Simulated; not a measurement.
## PbF4: single-point calculation

- system: PbF4 (I4/mmm, 5 atoms in the cell)
- method: DFT PBE, scalar-relativistic, plane waves, PAW, no spin polarisation

The structure derives from an entry of the Crystallography Open Database. It belongs to a series of runs on one base structure; here: input drawn at random. Figures and captions count atoms from 1; the log counts them from 0 in places.

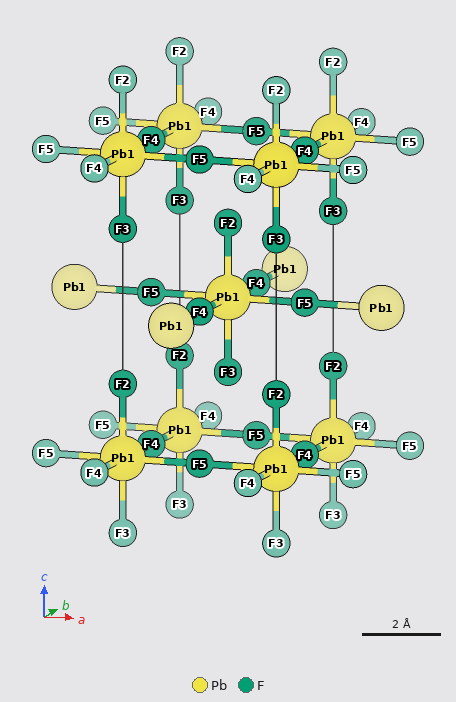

Figure 1. The structure (ball-and-stick view of the cell 2 times as large as that of the calculation, set on its symmetry axes, seen slightly off an axis; neighbours outside the cell are drawn fainter; atoms are numbered from 1 in the order of the input).

**Input**
```yaml
crystal:
  lattice:
    - [-2.1235, 2.1235, 4.015]
    - [2.1235, -2.1235, 4.015]
    - [2.1235, 2.1235, -4.015]
  atoms:
    - { symbol: Pb, position: [0.0, 0.0, 0.0] }
    - { symbol: F, position: [0.245, 0.245, 0.0] }
    - { symbol: F, position: [0.755, 0.755, 0.0] }
    - { symbol: F, position: [0.5, 0.0, 0.5] }
    - { symbol: F, position: [0.0, 0.5, 0.5] }
basis:
  ecutwfc: 420
kpoints:
  mp_grid: { grid: [6, 6, 6] }
hamiltonian:
  xc: pbe
scf:
  occupations: { method: gaussian, width: 0.1 }
  eigensolver: { kind: davidson, full_accuracy: true }
  max_iter: 69
output:
  forces: true
  stress: true
  eigenvalues: true
```

Launched with:
```bash
dft run input.yaml --threads 1 --pin off --max-ram 1331MiB --backend cpu --events-out ev --progress --plain --runs-dir out
```

**Log**
```
Engine: dft, x86_64-unknown-linux-gnu
Pseudopotentials: kind: paw
Pseudopotential: Pb, paw, valence charge 14, recommended cutoff 420 eV (normal), Pb.paw
Pseudopotential: F, paw, valence charge 7, recommended cutoff 420 eV (normal), F.paw
Functional definition: PBE
  parameter kappa = 0.804
  parameter beta = 0.06672455060314922
  exchange = pbe_x(kappa = kappa, mu = beta*pi^2/3)
  correlation = pbe_c(beta = beta)
Crystal: 5 atoms, lattice volume = 72.419 Å³
Basis set: ecut = 420 eV, 1405 PW (Γ), exchange–correlation on 72×72×72 points (8 copies of the dense FFT grid, shifted against one another)
Bands: 26, of which v1, the nominal top of the filled ones, is band 21 counted from 1 (20 counted from 0)
Symmetry: 16 space group operations
Space group: I4/mmm (ITA 139), of the structure as read, at distance tolerance 4.2e-5 Å
k-points: 30 of 216
Non-local potential: Pb, projectors of the file, l = 0: 2, l = 1: 2, l = 2: 2, l = 3: 2
Non-local potential: F, projectors of the file, l = 0: 2, l = 1: 2, l = 2: 1
PAW form: soft (Blöchl's): semilocal exchange-correlation on the pseudo side does not see the compensation charge
PAW one-centre angular grid: Pb, 590 points (default); XC on 64 Gauss nodes
PAW one-centre angular grid: F, 110 points (default); XC on 64 Gauss nodes
Initial density: superposition of atomic densities (neutral atoms: chi_scale 0, normalization atom), corrected by the library's trained network
Initial wavefunctions: pseudopotential atomic-orbital guess
Functional: x = pbe(κ = 0.804, μ = 0.2195149727645171), c = pbe(β = 0.06672455060314922)
SCF iter   1: F=—  HF=-15137.778241 eV  |F-HF|=—  |Δ(HF+E_count)|=         —  Δρ=2.59e-3  dr2=1.12e-3  ethr=1.00e-12  ⟨swp⟩=20.0  Hψ=10901  notcnv=33  reapply=30
preconditioner: auto → none  [insulator: Δε(μ)=2.230 eV  Ē_g=18.321 eV  σ=0.100 eV  W_gap=1.00  n_scr=14 (ndim 8)  ℏωp=28.3 eV  f_vac=0.145  D(μ)=0.00/eV (n_scr^D=0)  ε∞_Penn≈3.4]
SCF iter   2: F=—  HF=-15137.778559 eV  |F-HF|=—  |Δ(HF+E_count)|=   3.17e-4  Δρ=1.02e-3  dr2=2.51e-4  ethr=1.00e-12  ⟨swp⟩=8.9  Hψ=4677  notcnv=0
SCF iter   3: F=—  HF=-15137.778735 eV  |F-HF|=—  |Δ(HF+E_count)|=   1.76e-4  Δρ=9.11e-4  dr2=3.29e-4  ethr=1.00e-12  ⟨swp⟩=9.1  Hψ=4802  notcnv=0
SCF iter   4: F=—  HF=-15137.778696 eV  |F-HF|=—  |Δ(HF+E_count)|=   3.92e-5  Δρ=8.66e-5  dr2=1.64e-6  ethr=1.00e-12  ⟨swp⟩=9.0  Hψ=4499  notcnv=0
SCF iter   5: F=—  HF=-15137.778720 eV  |F-HF|=—  |Δ(HF+E_count)|=   2.43e-5  Δρ=2.43e-5  dr2=2.26e-7  ethr=1.00e-12  ⟨swp⟩=6.7  Hψ=3632  notcnv=0
SCF iter   6: F=-15137.778720 eV  HF=-15137.778720 eV  |F-HF|=3.18e-8  |Δ(HF+E_count)|=   1.20e-7  Δρ=9.08e-6  dr2=2.55e-8  ethr=1.00e-12  ⟨swp⟩=6.0  Hψ=3189  notcnv=0
SCF 1 converged in 6 iterations: F = -15137.778720 eV  dr2 = 2.55e-8
  greatest PAW one-centre occupation: 0.988 electrons in one spin orbital (limit 2), on the Pb atom at site 0 (counted from 0), in its partial waves of l = 2
```

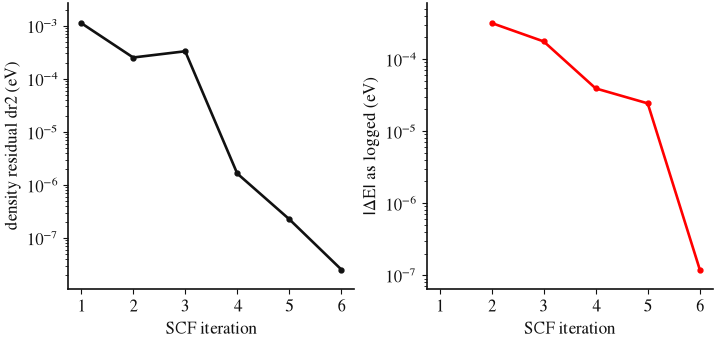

Figure 2. Convergence of the self-consistent field: density residual dr2 and size of the energy change against the SCF iteration. The residual falls almost steadily, with no more than small rises.

```
SCF converged after 6 iterations
Free energy (F): -15137.778720 eV
Harris-Foulkes:  -15137.778720 eV  (|F-HF|=3.18e-8)
Internal energy: -15137.778720 eV  (E = F + TS)
E sigma→0 (E₀):  -15137.778720 eV
Fermi energy:    2.987726 eV
--- Per-component energies (eV) ---
  E_band       = -265.603343
  E_kinetic    = 1116.163064
  E_local      = -3672.096290  (includes V_loc(G=0)·N_el)
  E_nonlocal   = 650.939003
  E_hartree    = 1397.120056
  E_xc         = -532.714070
  E_vxc        = -533.042347  (∫ρ·V_xc dr)
  E_paw        = -11222.421385  (= ΣΔE_a)
  E_vpaw       = -621.819838  (= ΣTr[D̂ρ^β])
  E_aug_tail   = 0.008330  (compensation charges beyond the density's cutoff)
  E_ewald      = -2874.777428
  E_smearing   = -0.000000  (= −TS)
  E_closure    = -0.000000  (closes the sum)
  Σ components = -15137.778720   (vs F -15137.778720, Δ=0.00e0)
--- Forces (eV/Å), atoms counted from 1 ---
  atom   1  Pb    -0.00000000     0.00000000     0.00000000
  atom   2  F      0.00000000    -0.00000000     0.54885281
  atom   3  F      0.00000000     0.00000000    -0.54885281
  atom   4  F      0.00000000     0.00000000     0.00000000
  atom   5  F      0.00000000     0.00000000     0.00000000
  max |Σ_I F_I| component: 1.08e-19 eV/Å
--- Stress (GPa, compression-positive) ---
        7.826496       0.000000      -0.000000
        0.000000       7.826496      -0.000000
        0.000000       0.000000       6.944250
  P = ⅓ Tr σ = 7.5324 GPa (75.324 kbar)
--- Band table (eV; the first three rows and the last of 30) ---
  k-point 0: bands = ["-19.2503", "-19.0093", "-18.6422", "-17.8932", "-12.0782", "-12.0782", "-12.0704", "-11.3268", "-11.2360", "-2.2943", "-2.2943", "-1.8128", "-1.3055", "0.5027", "0.5027", "0.5543", "0.9803", "0.9803", "1.0151", "1.6503", "1.6503", "4.0940", "13.1144", "14.1977", "14.1977", "15.2558"]
  k-point 1: bands = ["-19.1355", "-18.9399", "-18.6227", "-17.9203", "-12.0889", "-12.0885", "-12.0835", "-11.6208", "-11.4496", "-3.9296", "-1.5903", "-1.1378", "-0.1315", "0.2985", "0.3317", "0.6332", "0.9600", "1.1894", "1.2149", "1.3138", "1.6582", "4.7281", "12.9595", "13.3202", "14.5871", "14.6224"]
  k-point 2: bands = ["-18.8793", "-18.7894", "-18.5936", "-17.9738", "-12.3118", "-12.1273", "-12.1089", "-12.0943", "-11.7276", "-5.1670", "-0.7524", "-0.1208", "0.0071", "0.0358", "0.5814", "0.8077", "0.9143", "1.2600", "1.4652", "1.6353", "1.6523", "6.3287", "11.5981", "12.0751", "13.3640", "15.7132"]
  k-point 29: bands = ["-19.1707", "-19.0143", "-18.5085", "-18.1220", "-12.0693", "-12.0662", "-12.0662", "-11.3430", "-11.2359", "-2.4267", "-2.4267", "-2.2102", "-0.4338", "0.1698", "0.3696", "0.3696", "0.6800", "1.1254", "1.1254", "1.7809", "1.7809", "4.8930", "12.0101", "14.5550", "14.5550", "14.6319"]
```

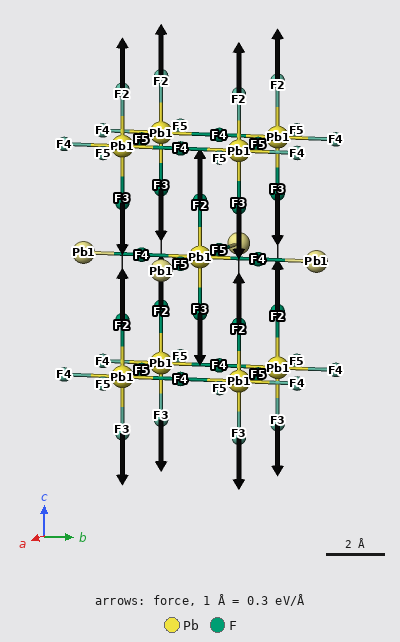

Figure 3. Forces on the atoms as black arrows (ball-and-stick view of the cell 2 times as large as that of the calculation, set on its symmetry axes, seen slightly off an axis; neighbours outside the cell are drawn fainter; atoms are numbered from 1 in the order of the input). The largest act on F2, F3 (0.55 eV/Å). The geometry is not a stationary point of this energy.

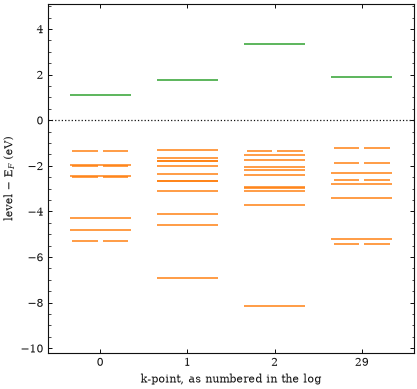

Figure 4. Kohn–Sham levels near the Fermi level (dotted) at the few k-points that the log prints; levels within 0.02 eV of each other stand side by side. Among these points the highest filled and lowest empty levels are 2.31 eV apart; the gap on the full mesh, 2.22 eV, has an edge at a point that isn't printed.

**Results in brief**

```tsv
quantity	value
outcome	converged
space group (tolerance 0.01 Å)	I4/mmm (139)
electrons treated	42
free energy	−15137.7787 eV
Fermi energy	2.988 eV
gap on the k-point mesh	2.22 eV
pressure	7.53 GPa
largest force (length of the vector)	0.549 eV/Å
hardware	1 thread of an x86-64 CPU, shared host
wall time	16 s
peak memory	0.36 GiB
```

**Remarks**

Spin–orbit coupling is left out, which matters for Pb. The cell is under a pressure of 7.5 GPa at this level, so it is not at its equilibrium volume.
